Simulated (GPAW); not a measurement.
# Angle-resolved view of the (001) face of hcp Zn (6-atom slab), part 3 of 4

Wanted: the bands by layer, the work function or ionisation potential, and valence spectra of the (001) face of hcp Zn (6-atom slab).

GPAW 26.7.0; DFT, PBEsol, PAW datasets of GPAW, plane waves, scalar-relativistic.

So far, work function, upper face (eV): step 3 (relaxing the atoms) 4.16.

## Step 4: Layer-resolved bands, DOS and potential

The main run: bands along the zone's path, each state's share in the top and middle regions, the DOS and the planar potential.

Input file run.py:

```python
import json
import numpy as np
from ase import Atoms
from ase.parallel import paropen
from gpaw import GPAW, PW, FermiDirac, Mixer, MixerDif, setup_paths

setup_paths.insert(0, '.')
atoms = Atoms(['Zn', 'Zn', 'Zn', 'Zn', 'Zn', 'Zn'],
              cell=[[2.67, 0.0, 0.0], [-1.335, 2.312288, 0.0], [0.0, 0.0, 25.415]],
              scaled_positions=[[0.333332, 0.666668, 0.731458], [0.666667, 0.333333, 0.638859], [0.333333, 0.666667, 0.548849], [0.666667, 0.333333, 0.451151], [0.333333, 0.666667, 0.361141], [0.666668, 0.333332, 0.268542]],
              pbc=(True, True, True))
params = dict(mode=PW(420),
              xc='PBEsol',
              kpts={'size': (18, 18, 1), 'gamma': True},
              occupations=FermiDirac(0.05),
              nbands=-8,
              maxiter=200,
              txt='gs.txt',
              mixer=Mixer(0.05, 8, 80))
atoms.calc = calc = GPAW(**params)
atoms.get_potential_energy()
ef = calc.get_fermi_level()
nk, ns = len(calc.get_ibz_k_points()), calc.get_number_of_spins()
out = dict(free=atoms.get_potential_energy(force_consistent=True), ef=ef, nel=calc.get_number_of_electrons(), cell=atoms.cell[:], frac=atoms.get_scaled_positions(wrap=False),
           eig=[[calc.get_eigenvalues(k, s) for k in range(nk)] for s in range(ns)], forces=atoms.get_forces(apply_constraint=False))
out['v'] = calc.get_electrostatic_potential().mean(axis=(0, 1))
out['site_potential'] = calc.get_atomic_electrostatic_potentials()
dos = calc.dos(shift_fermi_level=False)
e = ef + np.arange(-30, 12, 0.05)
out['e'], out['dos'] = e - ef, dos.raw_dos(e, width=0.15)
kpts = [[0.333333, 0.333333, 0.0], [0.316667, 0.316667, 0.0], [0.3, 0.3, 0.0], [0.283333, 0.283333, 0.0], ..., [0.35, 0.3, 0.0]]  # list cut here
bands = calc.fixed_density(kpts=kpts, symmetry='off', txt='bands.txt', convergence={'bands': -2})
out['band_e'] = [[bands.get_eigenvalues(k, s) for k in range(len(kpts))] for s in range(ns)]
bands.write('bands.gpw', mode='all')
with paropen('out.json', 'w') as f:
    json.dump(out, f, default=lambda a: a.tolist())
```

On the command line:

```sh
gpaw-setup -f PBEsol Zn > setup.log
OMP_NUM_THREADS=1 mpirun -n 4 gpaw python run.py > run.log
```

Numbers of over 12 decimals in the logs are rounded to 6 here.

Log:

```text
__  _  _
 | _ |_)|_||  |
 |__||  | ||/\| - 26.7.0

units:  Angstrom and eV
cores:  4
OpenMP: True

Versions:

Paths:

Git-hashes:

OMP_NUM_THREADS: 1

Environment variables:
  GPAW_CPUPY:          False
  GPAW_DEBUG:          False
  GPAW_MPI_BACKEND:    cgpaw
  GPAW_MPI_OPTIONS:    None
  GPAW_NO_C_EXTENSION: False
  GPAW_NO_GPU_MPI:     False
  GPAW_TRACE:          False
  GPAW_USE_GPUS:       False

Input parameters:
  mode=PW(ecut=420.0),
  kpts=MonkhorstPack(size=(18, 18, 1), gamma=True),
  maxiter=200,
  mixer=Pulay(name='pulay', nmaxold=8, beta=0.05, weight=80, sigma=0.015, g_ss=None),
  nbands=-8,
  occupations=Occupations(name='fermi-dirac', width=0.05, fixmagmom=False),
  xc=XC(name='PBEsol')

Diagonalizing LCAO Hamiltonian
Converting LCAO to pw mode

        Zn

          Zn

        Zn

          Zn

        Zn

          Zn

Atoms  # Å, Bohr magnetons
|   | symbol |         x |        y |         z |    initial magnetic moments |
|---|--------|-----------|----------|-----------|-----------------------------|
| 0 |     Zn | -0.000005 | 1.541528 | 18.590005 | ( 0.0000,  0.0000,  0.0000) |
| 1 |     Zn |  1.335001 | 0.770762 | 16.236601 | ( 0.0000,  0.0000,  0.0000) |
| 2 |     Zn | -0.000001 | 1.541526 | 13.948997 | ( 0.0000,  0.0000,  0.0000) |
| 3 |     Zn |  1.335001 | 0.770762 | 11.466003 | ( 0.0000,  0.0000,  0.0000) |
| 4 |     Zn | -0.000001 | 1.541526 |  9.178399 | ( 0.0000,  0.0000,  0.0000) |
| 5 |     Zn |  1.335005 | 0.770760 |  6.824995 | ( 0.0000,  0.0000,  0.0000) |

Unit cell  # Å
| periodic |         x |        y |         z |   lengths |     angles |
|----------|-----------|----------|-----------|-----------|------------|
|      yes |  2.670000 | 0.000000 |  0.000000 |  2.670000 |  90.000000 |
|      yes | -1.335000 | 2.312288 |  0.000000 |  2.670000 |  90.000000 |
|      yes |  0.000000 | 0.000000 | 25.415000 | 25.415000 | 119.999998 |

Number of symmetries: 2
Symmetry operations  # r_c * U_cc + t_c -> r_c
|   | kind |            matrix            |
|---|------|------------------------------|
| 0 |  E   |  1, 0, 0,  0, 1, 0,  0, 0, 1 |
| 1 |  i   | -1, 0, 0,  0,-1, 0,  0, 0,-1 |

BZ-sampling:
  Number of BZ points: 324
  Number of IBZ points: 164

  Monkhorst-Pack size: [18, 18, 1]
  Monkhorst-Pack shift: [0.027778, 0.027778, 0.0]

K-points  # in reciprocal-cell coordinates
|     |                                coordinates |     weight |
|-----|--------------------------------------------|------------|
|   0 | ( -0.00000000,  -0.00000000,   0.00000000) | 0.00308642 |
|   1 | ( -0.00000000,   0.05555556,   0.00000000) | 0.00617284 |
|   2 | ( -0.00000000,   0.11111111,   0.00000000) | 0.00617284 |
|   3 | ( -0.00000000,   0.16666667,   0.00000000) | 0.00617284 |
|   4 | ( -0.00000000,   0.22222222,   0.00000000) | 0.00617284 |
|   5 | ( -0.00000000,   0.27777778,   0.00000000) | 0.00617284 |
|   6 | ( -0.00000000,   0.33333333,   0.00000000) | 0.00617284 |
|   7 | ( -0.00000000,   0.38888889,   0.00000000) | 0.00617284 |
|   8 | ( -0.00000000,   0.44444444,   0.00000000) | 0.00617284 |
|   9 | ( -0.00000000,   0.50000000,   0.00000000) | 0.00308642 |
| ... |                                            |            |
| 163 | (  0.50000000,   0.50000000,   0.00000000) | 0.00308642 |

Plane wave coefficients: 3119
Cutoff: 420.0 eV

Spin-components: 1 (collinear spins)
Bands:           44
Projectors:      36
Spin-degeneracy: 2
Datatype:        complex128

  Storage: CPU
  Wave functions: 359_645_440 bytes (89_911_360 per core)
  Projectors: 171_648_960 bytes (42_912_240 per core)

Parallelization:
  kpt:    4
  domain: 1
  band:   1

Density:
  Valence electrons: 72.0
  Components: 1
  Grid points: [ 14  14 125]
  Charge: 0.0  # |e|

Potential:
  Grid points: [ 14  14 125]

species:
  Zn:
    name:    Zinc
    Z:       30.0
    valence: 12
    core:    18
    charge:  0.0  # [|e|]
    compensation charges:
      type: gauss
      rc: 0.37  # [Å]
      lmax: 2
    cutoffs:
      filter: 2.14  # [Å]
      core: 2.28  # [Å]
    projectors
    | kind |    occ | energy [eV] | rcut [Å] |
    |------|--------|-------------|----------|
    |   4s |  2.000 |      -5.996 |    1.286 |
    |   4p |  0.000 |      -1.076 |    1.270 |
    |   3d | 10.000 |     -10.170 |    1.180 |
    |    s |        |      21.215 |    1.286 |
    |    p |        |      26.135 |    1.270 |
    |    d |        |      17.041 |    1.180 |

    Using partial waves for Zn as LCAO basis

Reference energy: -292936.473660  # eV

eigensolver:
  PPCG
  Converge bands: occupied
  niter=2

density mixing:
  Pulay-Mixer
  Linear mixing parameters: 0.05
  Old densities: 8
  Fourier metric: weight=80, sigma=0.015

occupation numbers:
  Fermi-Dirac:
    width: 0.0500  # eV

poisson solver:
  ecut: 3360.0  # eV

xc functional:
  name: PBEsol with 2 nearest neighbor stencil

Initialization done in: 4.453 s

convergence criteria:
- Maximum [total energy] change in last 3 cyles: 0.0005 eV / valence electron
- Maximum integral of absolute [dens]ity change: 0.0001 electrons / valence electron
- Maximum integral of absolute [eigenst]ate change: 4e-08 eV^2 / valence electron
maximum number of iterations: 200

SCF iterations
|iter     |     time |      energy | eigst |  dens |
|---------|----------|-------------|-------|-------|
|iter:   1|       0s |   -9.871660 | +0.68 |       |
|iter:   2|      10s |   -9.769830 | -0.68 | -1.39 |
|iter:   3|      20s |   -9.346017 | -1.16 | -1.42 |
|iter:   4|      31s |   -9.349876 | -2.02 | -1.75 |
|iter:   5|      41s |   -9.416224 | -2.12 | -1.79 |
|iter:   6|      51s |   -9.363308 | -2.58 | -1.93 |
|iter:   7|      61s |   -9.357216 | -2.46 | -2.46 |
|iter:   8|      71s |   -9.352920c| -3.13 | -2.70 |
|iter:   9|      82s |   -9.352957c| -3.65 | -3.21 |
|iter:  10|      92s |   -9.353308c| -3.98 | -3.35 |
|iter:  11|     102s |   -9.353068c| -4.17 | -3.26 |
|iter:  12|     112s |   -9.353077c| -4.60 | -3.85 |
|iter:  13|     122s |   -9.353087c| -4.79 | -4.18c|
|iter:  14|     132s |   -9.353093c| -5.00 | -4.29c|
|iter:  15|     143s |   -9.353094c| -5.39 | -4.73c|
|iter:  16|     153s |   -9.353094c| -5.77 | -4.84c|
|iter:  17|     163s |   -9.353095c| -6.04 | -4.91c|
|iter:  18|     174s |   -9.353095c| -6.24 | -5.05c|
|iter:  19|     182s |   -9.353095c| -6.70 | -5.28c|
|iter:  20|     192s |   -9.353095c| -6.89 | -5.32c|
|iter:  21|     199s |   -9.353095c| -7.45c| -5.43c|

Converged in 21 steps
SCF loop duration: 208.842 s (9.945 s/step)
Energy contributions relative to reference atoms: (reference = -292936.473660)

Energy contributions:
  Kinetic:         -16.789687
  Coulomb:          25.399603
  Zero:             -0.145693
  External:          0.000000
  Xc:              -17.812971
  Entropy:          -0.008693
  Spinorbit:         0.000000
  ----------------------------
  Free energy:      -9.357442
  Extrapolated:     -9.353095

dipole moment: (-0.000000, -0.000000, -0.000005)  # |e|*Ang

Fermi level: 2.032
Eigenvalues  # (at kpt = [-0.000, -0.000, 0.000])
| band index |      eig [eV] | occ [0-2] |
|------------|---------------|-----------|
|          0 |        -8.594 |     2.000 |
|        ... |               |           |
|         30 |        -4.950 |     2.000 |
|         31 |        -4.950 |     2.000 |
|         32 |        -4.950 |     2.000 |
|         33 |        -4.950 |     2.000 |
|         34 |        -3.793 |     2.000 |
|         35 |        -1.931 |     2.000 |
|         36 |        -0.633 |     2.000 |
|         37 |         1.895 |     1.879 |
|         38 |         4.234 |     0.000 |
|         39 |         5.695 |     0.000 |
|         40 |         6.083 |     0.000 |
|         41 |         7.563 |     0.000 |
|         42 |         7.724 |     0.000 |
|         43 |        10.455 |     0.000 |

No gap
No difference between direct/indirect transitions

Forces  # eV/Ang
|        x |        y |        z |
|----------|----------|----------|
|  0.00000 |  0.00000 | -0.01158 |  # Zn   0
| -0.00000 |  0.00000 |  0.02391 |  # Zn   1
| -0.00000 |  0.00000 | -0.31341 |  # Zn   2
|  0.00000 | -0.00000 |  0.31341 |  # Zn   3
|  0.00000 | -0.00000 | -0.02391 |  # Zn   4
| -0.00000 | -0.00000 |  0.01158 |  # Zn   5

Force computation time: 1.002  # s

timing:  # [seconds]
  Total:  495.371  # ━━━━━━━━━━━━━━━━━━━━━━━━━━━━━━━━━━━━━━━━━━━━━━━━━━━━━━━━
  Init:     4.007  # ╸
  SCF:    208.842  # ━━━━━━━━━━━━━━━━━━━━━━━╸
  Forces:   1.002  #

Max RSS: 387.656  # MiB
```

Run time: 8.3 min. Hardware: 4 MPI ranks of Arm Neoverse V1, shared host; 33 min of CPU time.

This step gave:

| Property | Result |
| --- | --- |
| free energy | -9.357 eV |
| Fermi energy | 2.032 eV |
| work function, upper face | 4.207 eV |
| work function, lower face | 4.207 eV |
| DOS at the Fermi level | 1.1 states/eV/cell |

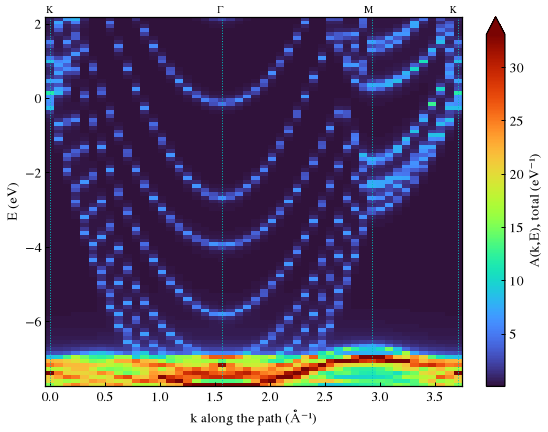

A(k,E), total over k along the path and E. Zero: Fermi level.

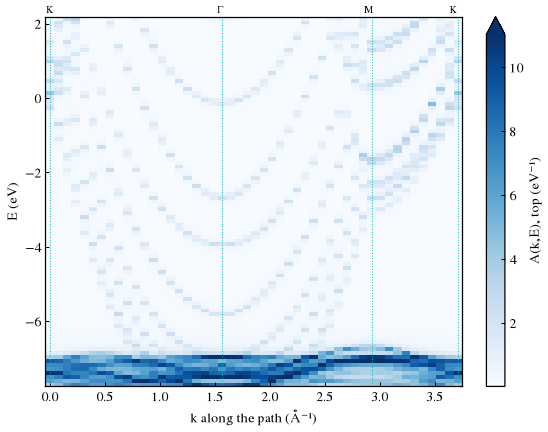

A(k,E), top over k along the path and E. Zero: Fermi level.

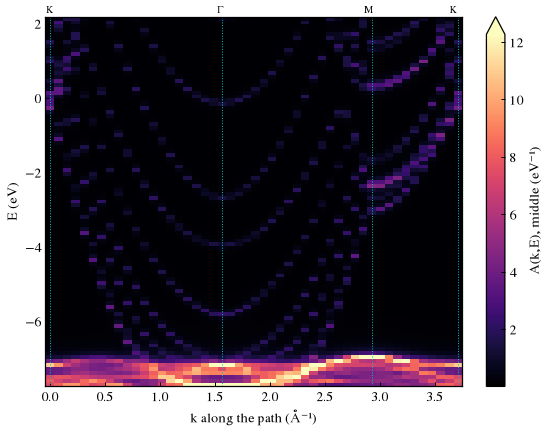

A(k,E), middle over k along the path and E. Zero: Fermi level.

Peaks of A(k,E) at the labelled points: for each region the eleven nearest the zero at most, each over 6 % of that point's highest, and the highest may be left out; weight and spread sum the levels within three half widths or 0.3 eV, so near peaks share levels. Peaks of the spectral function, the first 40 of 80 rows:

| point | weight on | E (eV) | A (1/eV) | weight near the peak | rms spread of levels (eV) |
| --- | --- | --- | --- | --- | --- |
| K | total | -7.62 | 20.68 | 16 | 0.195 |
| K | total | -7.4 | 35.33 | 13 | 0.145 |
| K | total | -7.2 | 26.4 | 14 | 0.153 |
| K | total | -7.1 | 23.34 | 12 | 0.138 |
| K | total | -0.24 | 13.26 | 3 | 0.096 |
| K | total | -0.02 | 8.253 | 5 | 0.161 |
| K | total | 0.12 | 13.76 | 3 | 0.073 |
| K | total | 0.46 | 6.84 | 1 | 0 |
| K | total | 1.02 | 12.93 | 2 | 0 |
| K | total | 1.48 | 6.536 | 1 | 0 |
| K | top | -7.4 | 15.56 | 4.514 | 0.128 |
| K | top | -7.22 | 8.179 | 5.549 | 0.158 |
| K | top | -7.08 | 9.324 | 2.947 | 0.085 |
| K | top | -7.04 | 9.272 | 2.947 | 0.085 |
| K | top | -0.24 | 3.355 | 0.74 | 0.096 |
| K | top | -0.02 | 2.177 | 1.471 | 0.161 |
| K | top | 0.12 | 4.924 | 0.97 | 0.066 |
| K | top | 0.46 | 2.809 | 0.417 | 0 |
| K | top | 1.02 | 4.952 | 0.768 | 0 |
| K | top | 1.48 | 2.143 | 0.326 | 0 |
| K | middle | -7.54 | 9.364 | 3.705 | 0.124 |
| K | middle | -7.18 | 11.15 | 2.502 | 0.101 |
| K | middle | -0.24 | 6.554 | 1.519 | 0.097 |
| K | middle | -0.04 | 3.911 | 2.059 | 0.152 |
| K | middle | 0.12 | 3.914 | 1.06 | 0.077 |
| K | middle | 0.46 | 1.222 | 0.166 | 0 |
| K | middle | 1.02 | 3.022 | 0.464 | 0 |
| K | middle | 1.48 | 2.25 | 0.347 | 0 |
| Γ | total | -7.48 | 32.06 | 19 | 0.201 |
| Γ | total | -7.36 | 27.36 | 14 | 0.149 |
| Γ | total | -7.18 | 32.19 | 17 | 0.181 |
| Γ | total | -6.98 | 28.44 | 9 | 0.098 |
| Γ | total | -5.82 | 6.479 | 1 | 0 |
| Γ | total | -3.96 | 6.384 | 1 | 0 |
| Γ | total | -2.66 | 6.334 | 1 | 0 |
| Γ | total | -0.14 | 6.361 | 1 | 0 |
| Γ | top | -7.48 | 14.08 | 6.087 | 0.191 |
| Γ | top | -7.34 | 8.688 | 4.37 | 0.124 |
| Γ | top | -7.18 | 8.791 | 6.361 | 0.201 |
| Γ | top | -6.98 | 13.48 | 3.234 | 0.098 |

The planar mean, electrostatic potential oscillates, so the rows of the table below give means over windows of 2.34 Å about each position, cut where the curve ends. Its maxima inside the range that stand out by 2 % of the span (Å: eV): 8.0: 0.263, 10.4: -0.156, 12.7: 0.905, 15.0: -0.156, 17.4: 0.263. Its minima: 6.8: -16.8, 9.1: -17.1, 11.5: -17.1, 13.9: -17.1, 16.3: -17.1, 18.6: -16.8.

From the Fermi level. Table of planar mean, electrostatic potential by z; means over each step:

| z (Å) | planar mean, electrostatic potential (eV) |
| --- | --- |
| 1.17 | 4.21 |
| 3.51 | 4.18 |
| 5.85 | -3.14 |
| 8.19 | -6.93 |
| 10.53 | -7.51 |
| 12.87 | -5.93 |
| 15.21 | -7.54 |
| 17.55 | -6.89 |
| 19.89 | -0.325 |
| 22.23 | 4.20 |
| 24.57 | 4.21 |

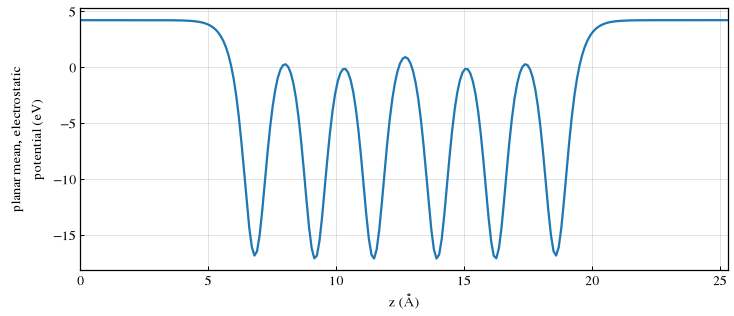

Planar mean, electrostatic potential against z.

The DOS by E, zero at the Fermi level; read off at these points:

| E (eV) | DOS (states/eV/cell) |
| --- | --- |
| -11 | 0 |
| -10 | 0.593 |
| -9 | 1.11 |
| -8 | 30.5 |
| -7 | 39.4 |
| -6 | 1.41 |
| -5 | 1.69 |
| -4 | 1.69 |
| -3 | 2.08 |
| -2 | 1.35 |
| -1 | 1.19 |
| 0 | 1.1 |
| 1 | 1.77 |
| 2 | 1.27 |
| 3 | 1.74 |

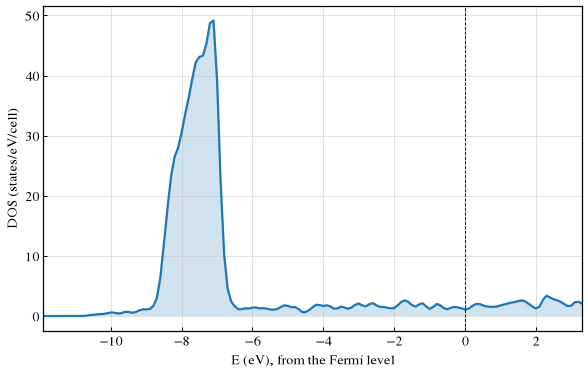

DOS, plotted against E.

Electrostatic potential energy averaged over the atom's compensation charge by atom:

| atom | electrostatic potential energy averaged over the atom's compensation charge (eV) |
| --- | --- |
| Zn1 | -58.6 |
| Zn2 | -58.9 |
| Zn3 | -58.9 |
| Zn4 | -58.9 |
| Zn5 | -58.9 |
| Zn6 | -58.6 |

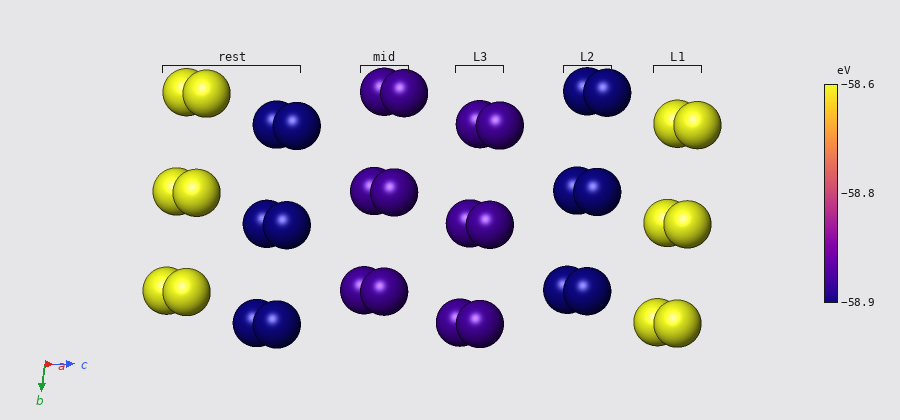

Atoms coloured by electrostatic potential energy averaged over the atom's compensation charge. 2×3×1 cells are drawn.

States with weight above 0.08 nearest the zero at K of the zone, within the window kept, -8.0 to 2.2 eV (levels that the program groups as degenerate share a row):

| E (eV) | weight, total | weight, top | weight, middle |
| --- | --- | --- | --- |
| -7.22 | 1.00 | 0.39 | 0.21 |
| -7.18 | 2.00 | 0.28 | 1.44 |
| -7.10 | 2.00 | 0.84 | 0.32 |
| -7.03 | 2.00 | 0.97 | 0.06 |
| -0.23 | 2.00 | 0.50 | 1.00 |
| -0.03 | 1.00 | 0.24 | 0.52 |
| 0.12 | 2.00 | 0.73 | 0.54 |
| 0.46 | 1.00 | 0.42 | 0.17 |
| 1.02 | 2.00 | 0.77 | 0.46 |
| 1.47 | 1.00 | 0.33 | 0.35 |

States with weight above 0.08 nearest the zero at Γ of the zone, within the window kept, -8.0 to 2.2 eV (levels that the program groups as degenerate share a row):

| E (eV) | weight, total | weight, top | weight, middle |
| --- | --- | --- | --- |
| -7.37 | 2.00 | 0.49 | 1.03 |
| -7.32 | 2.00 | 0.71 | 0.59 |
| -7.20 | 2.00 | 0.58 | 0.84 |
| -7.17 | 1.00 | 0.35 | 0.30 |
| -7.16 | 2.00 | 0.31 | 1.37 |
| -6.98 | 4.00 | 1.99 | 0.02 |
| -5.83 | 1.00 | 0.33 | 0.35 |
| -3.96 | 1.00 | 0.39 | 0.23 |
| -2.67 | 1.00 | 0.38 | 0.24 |
| -0.14 | 1.00 | 0.35 | 0.30 |

States with weight above 0.08 nearest the zero at M of the zone, within the window kept, -8.0 to 2.2 eV (levels that the program groups as degenerate share a row):

| E (eV) | weight, total | weight, top | weight, middle |
| --- | --- | --- | --- |
| -3.04 | 1.00 | 0.23 | 0.53 |
| -2.69 | 1.00 | 0.41 | 0.17 |
| -2.38 | 1.00 | 0.17 | 0.67 |
| -2.27 | 1.00 | 0.31 | 0.38 |
| -1.72 | 1.00 | 0.45 | 0.10 |
| -1.62 | 1.00 | 0.42 | 0.16 |
| 0.28 | 1.00 | 0.29 | 0.42 |
| 0.38 | 1.00 | 0.30 | 0.41 |
| 1.31 | 1.00 | 0.42 | 0.15 |
| 1.51 | 1.00 | 0.36 | 0.27 |

The largest force component on a free atom is 0.024 eV/Å, so the atoms are at rest for these settings too. The work function differs by 0.04 eV from that of the relaxation's coarser mesh, a measure of the mesh error.

[end of part 3 of 4]

[Logs are printed without paths, hosts, clocks, repeated set-up lines and the standing remarks that a program may print on its own settings, such as how far it seeks lower states.]

[Hosts, paths, dates, database ids (printed as entryN), source tags and the programs' standing remarks are cut or masked in the printed files.]

[Maps of the electrostatic potential energy from the unnamed code leave out the sawtooth potential of an applied field or a dipole correction, so their vacuum need not be flat; work functions include it.]
